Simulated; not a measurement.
# How silver reflects light

Silver (Ag), space group Fm3̄m (No. 225); a = 4.085 Å. The program computed the response with PBEsol and spin–orbit coupling, for independent particles, on a mesh of 18 × 18 × 18 k-points with the bands interpolated in between. The carriers enter as a Drude term with a damping of 0.05 eV, which is set by hand.

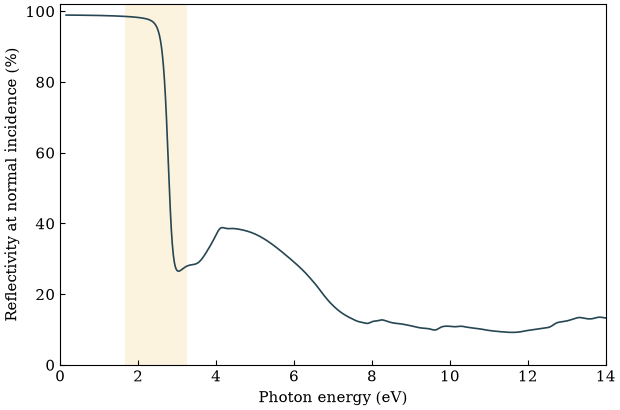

At 0.5 eV the metal reflects 99 % of the light. Within the visible range (shaded) the value runs between 27 and 99 %. Reflectivity falls under one half at 2.8 eV. The carriers alone would have a plasma energy of 9.1 eV; transitions between bands shape the curve as well. The steepest fall, near 2.8 eV, comes with transitions from the filled d bands. PBEsol puts these too close to the Fermi level, so a measured curve falls at a higher energy.

Local fields are left out.

The run (SCF, optical response and bands, PBEsol, spin-orbit, Ag, 1 atom, k-mesh 12×12×12, cutoff 420 eV, dense mesh 18×18×18) took 57 s on 4 threads of Arm Neoverse N1, shared host.
